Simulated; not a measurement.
# Preparing CaZnC2O6 (R-3) as a host crystal, part 2 of 4

Before any defect goes in: CaZnC2O6 (R-3) at rest, and how it screens a charge.

Plane-wave PAW DFT, PBEsol; relaxation of the host's cell and atoms (the session's first sound run).

So far: Set-up; Host cell relaxation. The relaxed cell has a = 4.810, c = 15.941 Å (conventional setting).

## Step 3: Dielectric tensors of the host

The response to a uniform electric field gives the electronic dielectric tensor.

This step: plane-wave PAW DFPT, PBEsol; dielectric tensors, Born charges and zone-centre modes of the host.

eps/input.yaml reads:

```yaml
crystal:
  lattice:
    - [2.404851635, 1.3884417225, 5.3135512837]
    - [-2.404851635, 1.3884417225, 5.3135512837]
    - [0.0, -2.7768834939, 5.3135512709]
  atoms:
    - { symbol: Ca, position: [1.0, 0.0, 0.0] }
    - { symbol: Zn, position: [0.5, 0.5, 0.5] }
    - { symbol: C, position: [0.7577241647, 0.7577241647, 0.7577241647] }
    - { symbol: C, position: [0.2422758353, 0.2422758353, 0.2422758353] }
    - { symbol: O, position: [0.7305113621, 0.0363848121, 0.5019204878] }
    - { symbol: O, position: [0.5019204878, 0.7305113621, 0.0363848121] }
    - { symbol: O, position: [0.0363848121, 0.5019204878, 0.7305113621] }
    - { symbol: O, position: [0.2694886379, 0.9636151879, 0.4980795122] }
    - { symbol: O, position: [0.4980795122, 0.2694886379, 0.9636151879] }
    - { symbol: O, position: [0.9636151879, 0.4980795122, 0.2694886379] }
basis:
  ecutwfc: 420
hamiltonian:
  xc: pbesol
kpoints:
  mp_grid: { grid: [6, 6, 6] }
scf:
  occupations: { method: fixed }
  max_iter: 100
phonons:
  method: dfpt
  dielectric: true
  rigid_motions: translations
```

Command:

```console
> dft run input.yaml --threads 4 --pin off --max-ram 7536MiB --backend cpu --events-out ev --progress --plain --runs-dir out
```

Numbers of over 12 decimals in the logs are rounded to 6 here.

Log:

```text
[...]
Crystal: 10 atoms, lattice volume = 106.452 Å³
Basis set: ecut = 420 eV, 2015 PW (Γ), exchange–correlation on 90×90×90 points (8 copies of the dense FFT grid, shifted against one another)
Bands: 43, of which v1, the nominal top of the filled ones, is band 33 counted from 1 (32 counted from 0)
Symmetry: 6 space group operations
k-points: 112 of 216 (irreducible under 1 space group operation, time reversal used)
[...]
SCF iter   1: F=—  HF=-8936.930038 eV  |F-HF|=—  |Δ(HF+E_count)|=         —  Δρ=1.24e-2  dr2=1.21e-1  ethr=1.77e-3  ⟨swp⟩=5.4  Hψ=17898  notcnv=0  defer=847
[...]
SCF iter  10: F=-8936.897461 eV  HF=-8936.897461 eV  |F-HF|=1.46e-11  |Δ(HF+E_count)|=  2.44e-10  Δρ=1.01e-7  dr2=1.01e-11  ethr=1.00e-12  ⟨swp⟩=17.3  Hψ=35395  notcnv=0
SCF 1 converged in 10 iterations: F = -8936.897461 eV  dr2 = 1.01e-11
[...]
NSCF: frozen V_eff on 6 k-points
DFPT response loops at Γ: preconditioner auto → none (the input reference at scf.mixing.eps_inf says where Resta's filter doesn't serve); β = 0.50; Broyden in place of MSR1
SCF converged after 10 iterations
Free energy (F): -8936.897461 eV
[...]
Internal energy: -8936.897461 eV  (E = F + TS)
E sigma→0 (E₀):  -8936.897461 eV
Fermi energy:    5.600065 eV
[...]
--- Band table (eV; the first three rows and the last of 112) ---
[...]
[... further k-points left out ...]
--- Phonons (Γ-DFPT): 9 representative perturbations + reference, on 112 of 216 k-points (Σ response iterations 37) ---
  k mesh reduced under 1 symmetry operation, with k and −k counted as one. Each operation leaves every solved perturbation unchanged. A smaller set is not considered because the run solves the response to a homogeneous field
  ASR residual: 6.468e-5 → 0.000e0 eV/Å²; symmetrization residual: 6.760e-5 eV/Å²
  ASR residual per site (eV/Å²): 3.08e-5 6.47e-5 5.64e-5 5.64e-5 1.77e-5 1.89e-5 1.81e-5 1.77e-5 1.89e-5 1.81e-5
  Γ frequencies (cm⁻¹): 0.00 0.00 0.00 129.90 139.09 139.09 162.55 162.55 184.64 184.64 219.80 240.31 284.48 284.48 290.97 290.97 315.01 358.20 694.48 694.48 699.79 699.79 823.84 829.78 1078.71 1080.44 1395.40 1395.40 1408.81 1408.81
  ε∞ (high-frequency dielectric tensor):
        3.379412    -0.000003    -0.000000
        0.000003     3.379412     0.000000
        0.000000     0.000000     2.609819
  ε⁰ (static dielectric tensor: ions relaxed, cell fixed):
       10.539273    -0.000003    -0.000000
        0.000003    10.539273     0.000000
       -0.000000     0.000000     8.609845
  ε⁰ − ε∞ (ionic part):
        7.159862    -0.000000    -0.000000
       -0.000000     7.159862     0.000000
       -0.000000     0.000000     6.000026
  softest optical mode at Γ: 129.90 cm⁻¹; the repairs (sum rule, projections) moved no ω² at Γ by more than (6.92 cm⁻¹)²
  Born effective charges Z* (e; rows j = field, columns β = displacement):
    site 0:
         2.51515   -0.19115   -0.00000
         0.19115    2.51515   -0.00000
         0.00000   -0.00000    2.62822
    site 1:
         2.62738    0.25788    0.00000
        -0.25788    2.62738    0.00000
        -0.00000    0.00000    2.17890
    site 2:
         3.30062   -0.18971   -0.00000
         0.18971    3.30062    0.00000
         0.00000    0.00000    0.27429
    site 3:
         3.30062   -0.18971   -0.00000
         0.18971    3.30062    0.00000
         0.00000    0.00000    0.27429
    site 4:
        -1.69670    0.72511    0.20131
         0.62088   -2.21788    0.14042
         0.15563    0.13044   -0.89262
    site 5:
        -1.50476   -0.51006   -0.22226
        -0.61429   -2.40983    0.10413
        -0.19078    0.06956   -0.89262
    site 6:
        -2.67042   -0.05870    0.02095
        -0.16294   -1.24417   -0.24455
         0.03515   -0.20000   -0.89262
    site 7:
        -1.69670    0.72511    0.20131
         0.62088   -2.21788    0.14042
         0.15563    0.13044   -0.89262
    site 8:
        -1.50476   -0.51006   -0.22226
        -0.61429   -2.40983    0.10413
        -0.19078    0.06956   -0.89262
    site 9:
        -2.67042   -0.05870    0.02095
        -0.16294   -1.24417   -0.24455
         0.03515   -0.20000   -0.89262
  Z* charge neutrality: 6.030e-5 e pre-enforcement
  k-mesh period / interband length: 28.9 Å / 1.10 Å = 26.12 at k = (0.0000, 0.0000, 0.0000), direct gap 5.320 eV — 14 or more, which is no proof of convergence
  optical modes at Γ without the LO–TO term, one row a degenerate level:
      ω (cm⁻¹)  modes    IR ((D/Å)²/amu)
        129.90      1             3.9166
[...]
optical modes at Γ + LO–TO along q̂ = [1.0000, 0.0000, 0.0000]:
      ω (cm⁻¹)  modes    IR ((D/Å)²/amu)
[...]
optical modes at Γ + LO–TO along q̂ = [0.0000, 1.0000, 0.0000]:
      ω (cm⁻¹)  modes    IR ((D/Å)²/amu)
[...]
optical modes at Γ + LO–TO along q̂ = [0.0000, 0.0000, 1.0000]:
      ω (cm⁻¹)  modes    IR ((D/Å)²/amu)
[...]
284.48      2             0.0000
        290.97      2            16.0537
        358.20      1             0.0000
        395.25      1             8.0647
        694.48      2             0.0000
        699.79      2             1.4060
        829.78      1             0.0000
        840.00      1             3.9640
       1078.76      1             0.0164
       1080.44      1             0.0000
       1395.40      2           143.5270
       1408.81      2             0.0000
```

Wall time 5.5 min (4 threads of Arm Neoverse V1, shared host); peak memory 2.2 GiB; 21 min of CPU time.

Electronic dielectric tensor:

```
3.38 0.00 0.00
0.00 3.38 0.00
0.00 0.00 2.61
```

Static dielectric tensor:

```
10.54  0.00  0.00
 0.00 10.54  0.00
 0.00  0.00  8.61
```

The principal values of the electronic dielectric tensor are 2.61, 3.38 and 3.38. The principal values of the static dielectric tensor are 8.61, 10.54 and 10.54.

## Step 4: Primitive cell on a dense mesh

A dense mesh gives the host's converged energy, against which the supercell's sampling is tested.

This step: plane-wave PAW DFT, PBEsol; single point of the host's primitive cell on a dense mesh.

dense/input.yaml, as its differences from eps/input.yaml of step 3:

```diff
@@ -18,2 +18,3 @@
   ecutwfc: 420
+  xc_grid: 2
 hamiltonian:
@@ -21,9 +22,5 @@
 kpoints:
-  mp_grid: { grid: [6, 6, 6] }
+  mp_grid: { grid: [7, 7, 7] }
 scf:
-  occupations: { method: fixed }
-  max_iter: 100
-phonons:
-  method: dfpt
-  dielectric: true
-  rigid_motions: translations
+  occupations: { method: fermi_dirac, width: 0.01 }
+  max_iter: 80
```

Log:

```text
[...]
Crystal: 10 atoms, lattice volume = 106.452 Å³
Basis set: ecut = 420 eV, 2015 PW (Γ), exchange–correlation on 90×90×90 points (8 copies of the dense FFT grid, shifted against one another)
Bands: 43, of which v1, the nominal top of the filled ones, is band 33 counted from 1 (32 counted from 0)
Symmetry: 6 space group operations
[...]
k-points: 60 of 343
[...]
SCF iter   1: F=—  HF=-8936.930194 eV  |F-HF|=—  |Δ(HF+E_count)|=         —  Δρ=1.25e-2  dr2=1.22e-1  ethr=1.77e-3  ⟨swp⟩=8.7  Hψ=12588  notcnv=0  defer=1
[...]
SCF iter   7: F=-8936.897511 eV  HF=-8936.897511 eV  |F-HF|=6.08e-8  |Δ(HF+E_count)|=   2.40e-6  Δρ=9.87e-6  dr2=9.03e-8  ethr=1.61e-10  ⟨swp⟩=2.0  Hψ=7309  notcnv=0
SCF 1 converged in 7 iterations: F = -8936.897511 eV  dr2 = 9.03e-8
[...]
SCF converged after 7 iterations
Free energy (F): -8936.897511 eV
[...]
Internal energy: -8936.897511 eV  (E = F + TS)
E sigma→0 (E₀):  -8936.897511 eV
Fermi energy:    7.625721 eV
[...]
```

It took 3.7 s on 4 threads; peak memory 0.53 GiB.

## Step 5: Self-consistent run

This step: plane-wave PAW DFT, PBEsol; single point of the defect-free supercell, a test of its k-points.

System of this step: CaZnC2O6 (R-3). The cell holds 80 atoms: 8 Ca, 8 Zn, 16 C and 48 O. Its edges and angles: a = 11.991 Å, b = 11.991 Å, c = 11.991 Å, α = 47.3°, β = 47.3°, γ = 47.3°.

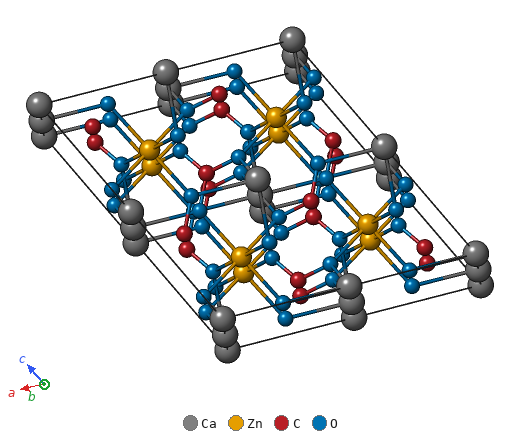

The cell of this step (calcium grey, zinc orange, carbon red, oxygen blue). Bonds to atoms that aren't drawn are left out. Some periodic images of atoms are drawn too.

pristine.sampling/input.yaml reads:

```yaml
crystal:
  lattice:
    - [4.80970327, 2.7768834451, 10.6271025673]
    - [-4.80970327, 2.7768834451, 10.6271025673]
    - [0.0, -5.5537669878, 10.6271025418]
  atoms:
    - { symbol: Ca, position: [0.0, 0.0, 0.0] }
    - { symbol: Zn, position: [0.25, 0.25, 0.25] }
    - { symbol: C, position: [0.3788620824, 0.3788620824, 0.3788620824] }
    - { symbol: C, position: [0.1211379176, 0.1211379176, 0.1211379176] }
    - { symbol: O, position: [0.365255681, 0.018192406, 0.2509602439] }
    - { symbol: O, position: [0.2509602439, 0.365255681, 0.018192406] }
    - { symbol: O, position: [0.018192406, 0.2509602439, 0.365255681] }
    - { symbol: O, position: [0.134744319, 0.481807594, 0.2490397561] }
    - { symbol: O, position: [0.2490397561, 0.134744319, 0.481807594] }
    - { symbol: O, position: [0.481807594, 0.2490397561, 0.134744319] }
    - { symbol: Ca, position: [0.0, 0.0, 0.5] }
    - { symbol: Zn, position: [0.25, 0.25, 0.75] }
    - { symbol: C, position: [0.3788620824, 0.3788620824, 0.8788620824] }
    - { symbol: C, position: [0.1211379176, 0.1211379176, 0.6211379176] }
    - { symbol: O, position: [0.365255681, 0.018192406, 0.7509602439] }
    - { symbol: O, position: [0.2509602439, 0.365255681, 0.5181924061] }
    - { symbol: O, position: [0.018192406, 0.2509602439, 0.865255681] }
    - { symbol: O, position: [0.134744319, 0.481807594, 0.7490397561] }
    - { symbol: O, position: [0.2490397561, 0.134744319, 0.981807594] }
    - { symbol: O, position: [0.481807594, 0.2490397561, 0.6347443189] }
    - { symbol: Ca, position: [0.0, 0.5, 0.0] }
    - { symbol: Zn, position: [0.25, 0.75, 0.25] }
    - { symbol: C, position: [0.3788620824, 0.8788620824, 0.3788620824] }
    - { symbol: C, position: [0.1211379176, 0.6211379176, 0.1211379176] }
    - { symbol: O, position: [0.365255681, 0.5181924061, 0.2509602439] }
    - { symbol: O, position: [0.2509602439, 0.865255681, 0.018192406] }
    - { symbol: O, position: [0.018192406, 0.7509602439, 0.365255681] }
    - { symbol: O, position: [0.134744319, 0.981807594, 0.2490397561] }
    - { symbol: O, position: [0.2490397561, 0.6347443189, 0.481807594] }
    - { symbol: O, position: [0.481807594, 0.7490397561, 0.134744319] }
    - { symbol: Ca, position: [0.0, 0.5, 0.5] }
    - { symbol: Zn, position: [0.25, 0.75, 0.75] }
    - { symbol: C, position: [0.3788620824, 0.8788620824, 0.8788620824] }
    - { symbol: C, position: [0.1211379176, 0.6211379176, 0.6211379176] }
    - { symbol: O, position: [0.365255681, 0.5181924061, 0.7509602439] }
    - { symbol: O, position: [0.2509602439, 0.865255681, 0.5181924061] }
    - { symbol: O, position: [0.018192406, 0.7509602439, 0.865255681] }
    - { symbol: O, position: [0.134744319, 0.981807594, 0.7490397561] }
    - { symbol: O, position: [0.2490397561, 0.6347443189, 0.981807594] }
    - { symbol: O, position: [0.481807594, 0.7490397561, 0.6347443189] }
    - { symbol: Ca, position: [0.5, 0.0, 0.0] }
    - { symbol: Zn, position: [0.75, 0.25, 0.25] }
    - { symbol: C, position: [0.8788620824, 0.3788620824, 0.3788620824] }
    - { symbol: C, position: [0.6211379176, 0.1211379176, 0.1211379176] }
    - { symbol: O, position: [0.865255681, 0.018192406, 0.2509602439] }
    - { symbol: O, position: [0.7509602439, 0.365255681, 0.018192406] }
    - { symbol: O, position: [0.5181924061, 0.2509602439, 0.365255681] }
    - { symbol: O, position: [0.6347443189, 0.481807594, 0.2490397561] }
    - { symbol: O, position: [0.7490397561, 0.134744319, 0.481807594] }
    - { symbol: O, position: [0.981807594, 0.2490397561, 0.134744319] }
    - { symbol: Ca, position: [0.5, 0.0, 0.5] }
    - { symbol: Zn, position: [0.75, 0.25, 0.75] }
    - { symbol: C, position: [0.8788620824, 0.3788620824, 0.8788620824] }
    - { symbol: C, position: [0.6211379176, 0.1211379176, 0.6211379176] }
    - { symbol: O, position: [0.865255681, 0.018192406, 0.7509602439] }
    - { symbol: O, position: [0.7509602439, 0.365255681, 0.5181924061] }
    - { symbol: O, position: [0.5181924061, 0.2509602439, 0.865255681] }
    - { symbol: O, position: [0.6347443189, 0.481807594, 0.7490397561] }
    - { symbol: O, position: [0.7490397561, 0.134744319, 0.981807594] }
    - { symbol: O, position: [0.981807594, 0.2490397561, 0.6347443189] }
    - { symbol: Ca, position: [0.5, 0.5, 0.0] }
    - { symbol: Zn, position: [0.75, 0.75, 0.25] }
    - { symbol: C, position: [0.8788620824, 0.8788620824, 0.3788620824] }
    - { symbol: C, position: [0.6211379176, 0.6211379176, 0.1211379176] }
    - { symbol: O, position: [0.865255681, 0.5181924061, 0.2509602439] }
    - { symbol: O, position: [0.7509602439, 0.865255681, 0.018192406] }
    - { symbol: O, position: [0.5181924061, 0.7509602439, 0.365255681] }
    - { symbol: O, position: [0.6347443189, 0.981807594, 0.2490397561] }
    - { symbol: O, position: [0.7490397561, 0.6347443189, 0.481807594] }
    - { symbol: O, position: [0.981807594, 0.7490397561, 0.134744319] }
    - { symbol: Ca, position: [0.5, 0.5, 0.5] }
    - { symbol: Zn, position: [0.75, 0.75, 0.75] }
    - { symbol: C, position: [0.8788620824, 0.8788620824, 0.8788620824] }
    - { symbol: C, position: [0.6211379176, 0.6211379176, 0.6211379176] }
    - { symbol: O, position: [0.865255681, 0.5181924061, 0.7509602439] }
    - { symbol: O, position: [0.7509602439, 0.865255681, 0.5181924061] }
    - { symbol: O, position: [0.5181924061, 0.7509602439, 0.865255681] }
    - { symbol: O, position: [0.6347443189, 0.981807594, 0.7490397561] }
    - { symbol: O, position: [0.7490397561, 0.6347443189, 0.981807594] }
    - { symbol: O, position: [0.981807594, 0.7490397561, 0.6347443189] }
basis:
  ecutwfc: 420
  xc_grid: 2
hamiltonian:
  xc: pbesol
kpoints:
  mp_grid: { grid: [1, 1, 1], shift: [0.25, 0.25, 0.25] }
scf:
  occupations: { method: fermi_dirac, width: 0.01 }
  max_iter: 80
```

Log:

```text
[...]
Crystal: 80 atoms, lattice volume = 851.613 Å³
Basis set: ecut = 420 eV, 16631 PW (Γ), exchange–correlation on 162×162×162 points (8 copies of the dense FFT grid, shifted against one another)
Bands: 344, of which v1, the nominal top of the filled ones, is band 264 counted from 1 (263 counted from 0)
Symmetry: 48 space group operations
[...]
k-points: 1
[...]
SCF iter   1: F=—  HF=-71495.009475 eV  |F-HF|=—  |Δ(HF+E_count)|=         —  Δρ=1.18e-2  dr2=8.58e-1  ethr=1.77e-3  ⟨swp⟩=6.0  Hψ=1447  notcnv=0  defer=38
[...]
SCF iter   7: F=-71494.764608 eV  HF=-71494.764608 eV  |F-HF|=4.76e-7  |Δ(HF+E_count)|=   1.57e-5  Δρ=8.67e-6  dr2=5.08e-7  ethr=1.61e-10  ⟨swp⟩=2.0  Hψ=947  notcnv=0
SCF 1 converged in 7 iterations: F = -71494.764608 eV  dr2 = 5.08e-7
[...]
SCF converged after 7 iterations
Free energy (F): -71494.764608 eV
[...]
Internal energy: -71494.764608 eV  (E = F + TS)
E sigma→0 (E₀):  -71494.764608 eV
Fermi energy:    7.646362 eV
[...]
```

It took 7 s on 4 threads; peak memory 1.8 GiB.

Numbers from this step:

```
energy over dense mesh : 0.005193 eV/atom
```

(Continued in part 3 of 4.)

[Logs are printed without paths, hosts, clocks, repeated set-up lines and the standing remarks that a program may print on its own settings, such as how far it seeks lower states.]

[Hosts, paths, dates, database ids (printed as entryN), source tags and the programs' standing remarks are cut or masked in the printed files.]

[Runs of the host that timed out are not shown.]

[For some hosts the program warned that the k-mesh of the response run may be too coarse for force constants and the static dielectric constant; such warnings are not always shown.]
